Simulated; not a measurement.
**Run report: Mg4HO8 (charge +1), single-point calculation**

The run: single-point calculation of Mg4HO8 (defect cell, 13 atoms in the cell, total charge +1). Method and program: DFT LDA, scalar-relativistic, plane waves, PAW, PAW set soft_1, no spin polarisation.

The structure derives from a Materials Project entry. Figures and captions count atoms from 1; the log counts them from 0 in places.

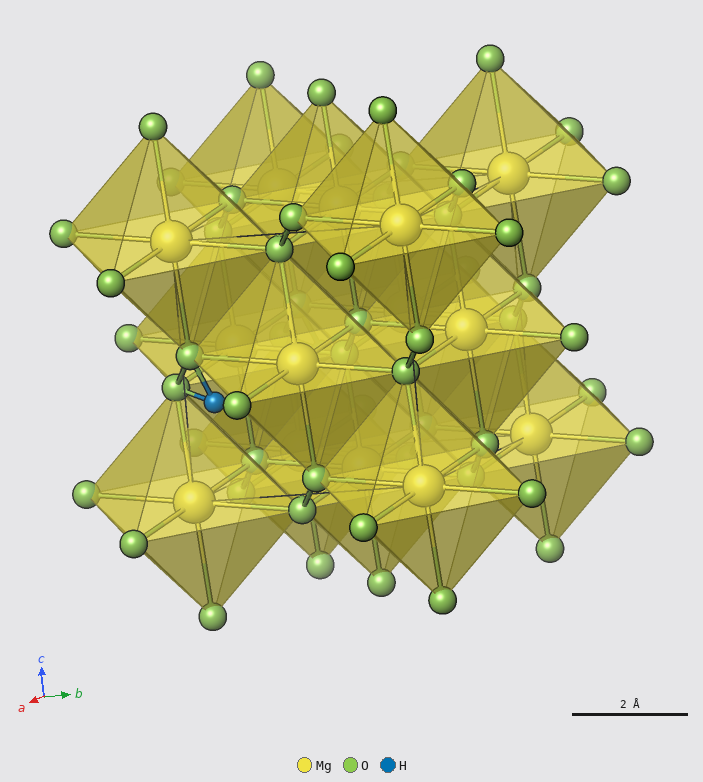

**Figure 1.** The structure (polyhedral view of the cell of the calculation, seen slightly off an axis; polyhedra are completed across the faces of the cell).

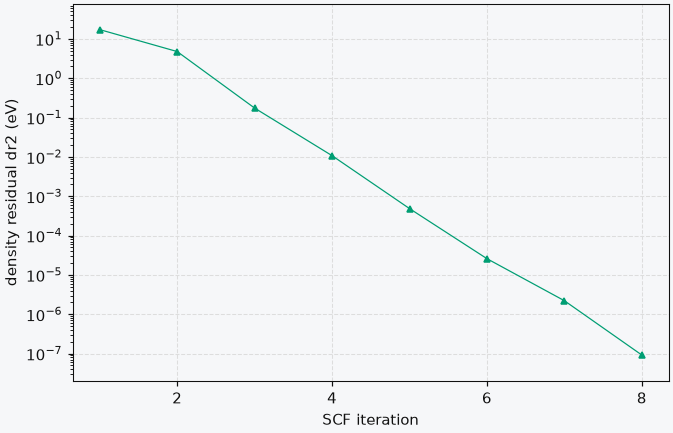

**Figure 2.** Convergence of the self-consistent field: density residual dr2 against the SCF iteration. The residual falls at every step.

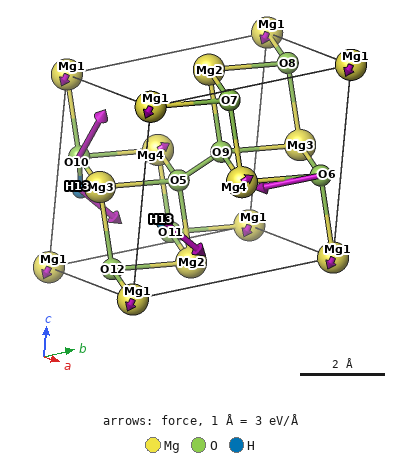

**Figure 3.** Forces on the atoms as pink arrows (ball-and-stick view of the cell of the calculation, seen slightly off an axis; atoms are numbered from 1 in the order of the input); the smallest are left out. The largest act on O6, O10 (5.26 eV/Å); H13 (4.27 eV/Å). The geometry is not a stationary point of this energy.

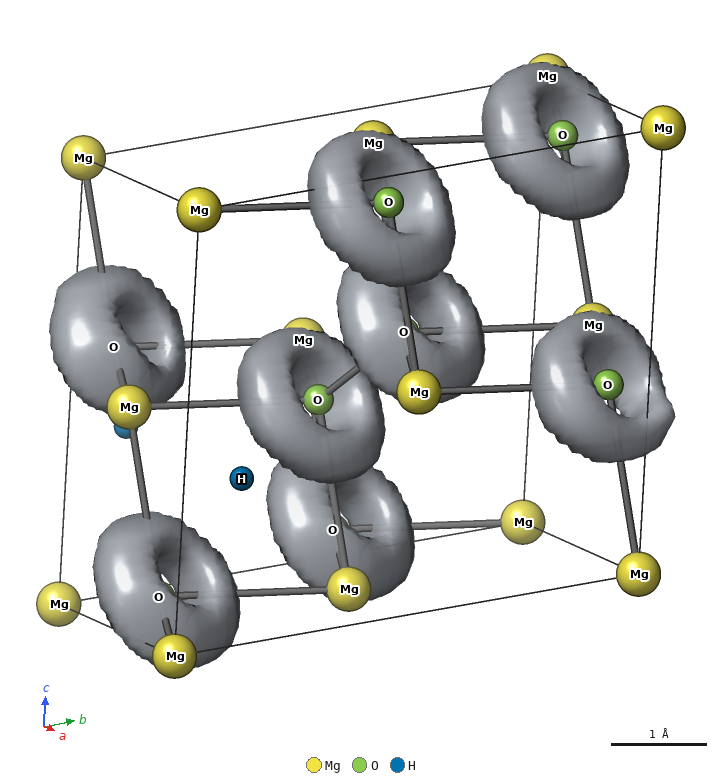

**Figure 4.** Isosurface of the electron localisation function at 0.8 (grey), seen slightly off an axis. Only the valence region is drawn (cores and ρ < 0.01 e/Å³ removed). Sticks mark near contacts. The outline is the calculation cell. Core electrons are frozen (PAW), so the fields are smoothed inside the atomic spheres.

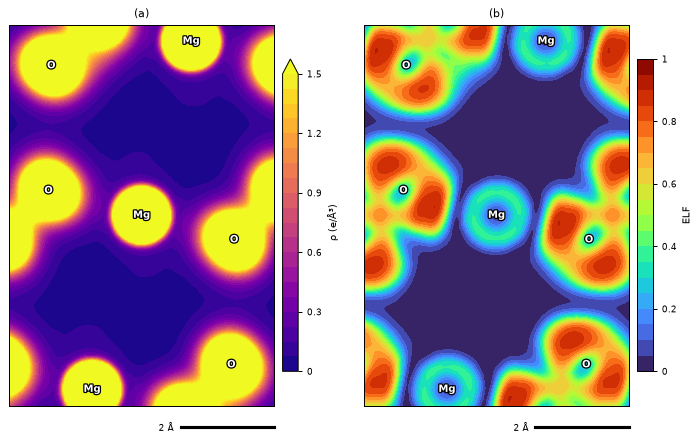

**Figure 5.** (a) valence charge density (pseudo); (b) ELF on the (101̄) plane of the calculation cell. Atoms in the plane: Mg and O. Mg–O (2.05 Å): ρ at the midpoint is about 0.37 e/Å³; the ELF is about 0.40 at the midpoint. Away from the nuclei the density in this plane falls to 0.02 e/Å³ at its lowest.

These pictures come from the run below.

### The input
```yaml
crystal:
  lattice:
    - [-3.1159510607, -1.7989951837, 3.425573254]
    - [3.1159510607, -1.7989951837, 3.425573254]
    - [0.0, 3.5979903674, 3.425573254]
  atoms:
    - { symbol: Mg, position: [0.0, 0.0, 0.0] }
    - { symbol: Mg, position: [0.5, 0.5, 0.0] }
    - { symbol: Mg, position: [0.5, 0.0, 0.5] }
    - { symbol: Mg, position: [0.0, 0.5, 0.5] }
    - { symbol: O, position: [0.4294242759, 0.4294242759, 0.4294242759] }
    - { symbol: O, position: [0.9294242759, 0.9294242759, 0.4294242759] }
    - { symbol: O, position: [0.9294242759, 0.4294242759, 0.9294242759] }
    - { symbol: O, position: [0.4294242759, 0.9294242759, 0.9294242759] }
    - { symbol: O, position: [0.5705757241, 0.5705757241, 0.5705757241] }
    - { symbol: O, position: [0.0705757241, 0.0705757241, 0.5705757241] }
    - { symbol: O, position: [0.0705757241, 0.5705757241, 0.0705757241] }
    - { symbol: O, position: [0.5705757241, 0.0705757241, 0.0705757241] }
    - { symbol: H, position: [1.0000207325, 1.1250207325, 0.3750207325] }
total_charge: 1
basis:
  ecutwfc: 420
kpoints:
  mp_grid: { grid: [6, 6, 6] }
hamiltonian:
  xc: lda
  pseudopotentials: { kind: paw, paw: { folder: soft_1 } }
scf:
  occupations: { method: gaussian, width: 0.05 }
output:
  forces: true
  stress: true
  eigenvalues: true
  write_density: true
  write_potential: true
  elf: true
  volumetric_format: npy
```

Run as:
```bash
dft run input.yaml --threads 4 --pin off --max-ram 8192MiB --backend cpu --events-out ev --progress --plain --runs-dir out
```

### The program's output
```
Warning: [file] the record states the generating functional pbe (its physics header spells it `PBE`), which answers neither for hamiltonian.xc's functional nor for the lda family's — results may be inconsistent (PPs are generated against a specific XC)
Warning: [file] the record states the generating functional pbe (its physics header spells it `PBE`), which answers neither for hamiltonian.xc's functional nor for the lda family's — results may be inconsistent (PPs are generated against a specific XC)
Warning: [file] the record states the generating functional pbe (its physics header spells it `PBE`), which answers neither for hamiltonian.xc's functional nor for the lda family's — results may be inconsistent (PPs are generated against a specific XC)
Engine: dft, aarch64-unknown-linux-gnu
Pseudopotentials: kind: paw
Pseudopotential: Mg, paw, valence charge 10, recommended cutoff 420 eV (normal), [file]
Pseudopotential: O, paw, valence charge 6, recommended cutoff 420 eV (normal), [file]
Pseudopotential: H, paw, valence charge 1, recommended cutoff 420 eV (normal), [file]
Functional definition: SPW92
  exchange = slater_x
  correlation = pw_c
Crystal: 13 atoms, lattice volume = 115.214 Å³
Basis set: ecut = 420 eV, 2261 PW (Γ)
Bands: 57, of which v1, the nominal top of the filled ones, is band 44 counted from 1 (43 counted from 0)
Symmetry: 1 space group operations
Space group: P1 (ITA 1), of the structure as read, at distance tolerance 4.9e-5 Å
k-points: 112 of 216 (time reversal used)
Non-local potential: Mg, projectors of the file, l = 0: 3, l = 1: 2, l = 2: 1
Non-local potential: O, projectors of the file, l = 0: 2, l = 1: 2, l = 2: 1
Non-local potential: H, projectors of the file, l = 0: 2, l = 1: 1
PAW form: soft (Blöchl's): semilocal exchange-correlation on the pseudo side does not see the compensation charge
PAW frozen core: Mg, regenerated for the run's functional, and the local potential with it (the file was generated under x = pbe(κ = 0.804, μ = 0.2195149727645171), c = pbe(β = 0.06672455060314922))
PAW frozen core: O, regenerated for the run's functional, and the local potential with it (the file was generated under x = pbe(κ = 0.804, μ = 0.2195149727645171), c = pbe(β = 0.06672455060314922))
PAW one-centre angular grid: Mg, 110 points (default); XC on 64 Gauss nodes
PAW one-centre angular grid: O, 110 points (default); XC on 64 Gauss nodes
PAW one-centre angular grid: H, 110 points (default); XC on 64 Gauss nodes
Initial density: superposition of atomic densities (chi_scale 0.1, normalization cell, long waves kept (reshape's long-wave potential 0.01 eV rms))
Initial wavefunctions: pseudopotential atomic-orbital guess
Functional: x = slater, c = lda
SCF iter   1: F=—  HF=-12077.307262 eV  |F-HF|=—  |Δ(HF+E_count)|=         —  Δρ=1.51e-1  dr2=1.73e1  ethr=3.10e-3  ⟨swp⟩=6.0  Hψ=27254  notcnv=0  defer=41
preconditioner: auto → Resta (q_TF=auto, 2.608 Å⁻¹)  ε∞=3.6  [insulator: Δε(μ)=2.851 eV  Ē_g=15.961 eV  σ=0.050 eV  W_gap=1.00  n_scr=26 (ndim 8)  ℏωp=25.9 eV  f_vac=0.000  D(μ)=0.00/eV (n_scr^D=0)  ε∞_Penn≈3.6]
SCF iter   2: F=—  HF=-12071.646816 eV  |F-HF|=—  |Δ(HF+E_count)|=    5.66e0  Δρ=7.47e-2  dr2=4.79e0  ethr=3.10e-3  ⟨swp⟩=3.0  Hψ=13080  notcnv=0  defer=837
SCF iter   3: F=—  HF=-12069.766507 eV  |F-HF|=—  |Δ(HF+E_count)|=    1.88e0  Δρ=1.05e-2  dr2=1.75e-1  ethr=3.10e-3  ⟨swp⟩=3.0  Hψ=11261  notcnv=0  defer=837
SCF iter   4: F=—  HF=-12069.706610 eV  |F-HF|=—  |Δ(HF+E_count)|=   5.99e-2  Δρ=3.01e-3  dr2=1.08e-2  ethr=1.99e-4  ⟨swp⟩=2.3  Hψ=10320  notcnv=0  defer=850
SCF iter   5: F=—  HF=-12069.704624 eV  |F-HF|=—  |Δ(HF+E_count)|=   1.99e-3  Δρ=7.87e-4  dr2=4.88e-4  ethr=1.22e-5  ⟨swp⟩=2.0  Hψ=8204  notcnv=0  defer=850
SCF iter   6: F=—  HF=-12069.704612 eV  |F-HF|=—  |Δ(HF+E_count)|=   1.23e-5  Δρ=1.52e-4  dr2=2.60e-5  ethr=5.54e-7  ⟨swp⟩=2.0  Hψ=8514  notcnv=0  defer=850
SCF iter   7: F=—  HF=-12069.704612 eV  |F-HF|=—  |Δ(HF+E_count)|=   6.77e-7  Δρ=4.58e-5  dr2=2.22e-6  ethr=2.95e-8  ⟨swp⟩=2.6  Hψ=10879  notcnv=0  defer=850
SCF iter   8: F=-12069.704612 eV  HF=-12069.704612 eV  |F-HF|=2.31e-8  |Δ(HF+E_count)|=   7.28e-7  Δρ=8.22e-6  dr2=9.23e-8  ethr=1.14e-10  ⟨swp⟩=16.2  Hψ=55882  notcnv=0
SCF 1 converged in 8 iterations: F = -12069.704612 eV  dr2 = 9.23e-8
  greatest PAW one-centre occupation: 1.000 electrons in one spin orbital (limit 2), on the Mg atom at site 3 (counted from 0), in its partial waves of l = 1
SCF converged after 8 iterations
Free energy (F): -12069.704612 eV
Harris-Foulkes:  -12069.704612 eV  (|F-HF|=2.31e-8)
Internal energy: -12069.704612 eV  (E = F + TS)
E sigma→0 (E₀):  -12069.704612 eV
Fermi energy:    8.030097 eV
--- Per-component energies (eV) ---
  E_band       = -1368.832930
  E_kinetic    = 1639.535490
  E_local      = -8691.738397  (includes V_loc(G=0)·N_el)
  E_nonlocal   = 1217.212437
  E_hartree    = 2928.422433
  E_xc         = -673.036906
  E_vxc        = -866.930196  (∫ρ·V_xc dr)
  E_paw        = -2328.171322  (= ΣΔE_a)
  E_vpaw       = -523.761413  (= ΣTr[D̂ρ^β])
  E_aug_tail   = 0.005409  (compensation charges beyond the density's cutoff)
  E_ewald      = -6163.311045
  E_core_change = 1.377289  (= ΣΔE_core)
  E_smearing   = -0.000000  (= −TS)
  E_closure    = -0.000000  (closes the sum)
  E_deformation_potential = 15.550209  (in the stress; not in F)
  Σ components = -12069.704612   (vs F -12069.704612, Δ=0.00e0)
--- Forces (eV/Å), atoms counted from 1 ---
  atom   1  Mg    -0.22302153    -0.50021435    -0.83240668
  atom   2  Mg     0.04175067    -0.07238058     0.00006537
  atom   3  Mg    -0.11866661     0.20470195     0.00028844
  atom   4  Mg     0.54585959    -0.05724228     0.83353352
  atom   5  O     -0.05408756     0.02284673     0.00306738
  atom   6  O     -0.96046870     1.86992813    -4.81913520
  atom   7  O     -0.13086682     0.16532690     0.01242011
  atom   8  O      0.04202157     0.05471012     0.10025340
  atom   9  O     -0.06842917    -0.00898636    -0.10040801
  atom  10  O     -1.13968525     1.76728441     4.81825302
  atom  11  O     -0.07787462     0.19613622    -0.01256526
  atom  12  O      0.00733241     0.05828709    -0.00322839
  atom  13  H      2.13611499    -3.70036191    -0.00013526
  max |Σ_I F_I| component: 3.61e-5 eV/Å
--- Stress (GPa, compression-positive) ---
        9.029858      -1.152503       1.628401
       -1.152503      10.359144       0.939159
        1.628401       0.939159      19.459219
  P = ⅓ Tr σ = 12.9494 GPa (129.494 kbar)
--- Band table (eV; the first three rows and the last of 112) ---
  k-point 0: bands = ["-65.4490", "-65.4470", "-65.1686", "-64.4682", "-32.9960", "-32.9799", "-32.8702", "-32.8522", "-32.8487", "-32.8471", "-32.6834", "-32.5899", "-32.5811", "-31.9232", "-31.9193", "-31.9118", "-18.4945", "-14.1101", "-13.6231", "-13.5216", "-9.8436", "-7.5831", "-7.4867", "-6.8762", "-3.2207", "-1.5759", "-0.0482", "0.0546", "0.9126", "0.9251", "1.6278", "2.1361", "2.3257", "2.7596", "3.3725", "3.6303", "3.6398", "4.0082", "5.0811", "5.9231", "6.1386", "7.0547", "7.1073", "7.3348", "9.0518", "11.0787", "11.3182", "11.3806", "12.4132", "14.0179", "14.5135", "15.0279", "17.5074", "18.1765", "18.7535", "19.2571", "19.7883"]
  k-point 1: bands = ["-65.4488", "-65.4471", "-65.1686", "-64.4682", "-32.9948", "-32.9809", "-32.8688", "-32.8519", "-32.8490", "-32.8486", "-32.6836", "-32.5899", "-32.5812", "-31.9233", "-31.9195", "-31.9119", "-18.4882", "-14.0834", "-13.6242", "-13.5393", "-9.8519", "-7.5922", "-7.4756", "-6.9452", "-3.1867", "-1.5296", "-0.1189", "0.0768", "0.8722", "1.0585", "1.7388", "2.1468", "2.3377", "2.7182", "3.3550", "3.4642", "3.5660", "4.0314", "5.1381", "5.8742", "6.1811", "6.9584", "7.0627", "7.2445", "9.1132", "11.2673", "11.3654", "11.4365", "12.4799", "14.2674", "14.7037", "15.2134", "17.3245", "18.0214", "18.5641", "19.0579", "19.3171"]
  k-point 2: bands = ["-65.4485", "-65.4475", "-65.1686", "-64.4682", "-32.9918", "-32.9837", "-32.8649", "-32.8533", "-32.8510", "-32.8492", "-32.6839", "-32.5900", "-32.5814", "-31.9234", "-31.9199", "-31.9120", "-18.4756", "-14.0198", "-13.6494", "-13.5617", "-9.8684", "-7.6153", "-7.4215", "-7.1075", "-3.1234", "-1.4271", "-0.2219", "0.1613", "0.7134", "1.3025", "1.9895", "2.1736", "2.3468", "2.7539", "3.0566", "3.2669", "3.4875", "4.0466", "5.2403", "5.7685", "6.3295", "6.6791", "6.9915", "7.0772", "9.2297", "11.4084", "11.5554", "11.6537", "12.7808", "14.5227", "15.1392", "15.8027", "17.0921", "17.5961", "18.1565", "18.7229", "18.9469"]
  k-point 111: bands = ["-65.4489", "-65.4471", "-65.1686", "-64.4682", "-33.0001", "-32.9775", "-32.8721", "-32.8524", "-32.8493", "-32.8462", "-32.6841", "-32.5902", "-32.5815", "-31.9236", "-31.9197", "-31.9123", "-18.4285", "-13.8076", "-13.6422", "-13.6126", "-10.1674", "-8.0522", "-7.1271", "-7.0460", "-3.1892", "-1.4401", "-0.4666", "0.2758", "0.3305", "0.9373", "1.9042", "2.0200", "2.4016", "3.4053", "3.4083", "3.5025", "3.5916", "4.3770", "6.1081", "6.1929", "6.2383", "6.2902", "7.2903", "7.3213", "8.7254", "10.9050", "11.1978", "11.9281", "11.9540", "14.6720", "15.4926", "15.9277", "16.8914", "17.1990", "17.5681", "18.2797", "18.8270"]
```

### Results in brief

```json
{"quantity": "outcome", "value": "converged"}
{"quantity": "electrons treated", "value": "88"}
{"quantity": "free energy", "value": "−12069.7046 eV"}
{"quantity": "Fermi energy", "value": "8.030 eV"}
{"quantity": "gap on the k-point mesh", "value": "1.39 eV"}
{"quantity": "pressure", "value": "12.95 GPa"}
{"quantity": "largest force (length of the vector)", "value": "5.258 eV/Å"}
{"quantity": "hardware", "value": "4 threads of Arm Neoverse V2, 24 GiB of memory available, shared host"}
{"quantity": "wall time", "value": "23 s (CPU time 92 s)"}
{"quantity": "peak memory", "value": "0.75 GiB"}
```

### Notes

The program warns: the PAW datasets were made with another functional.
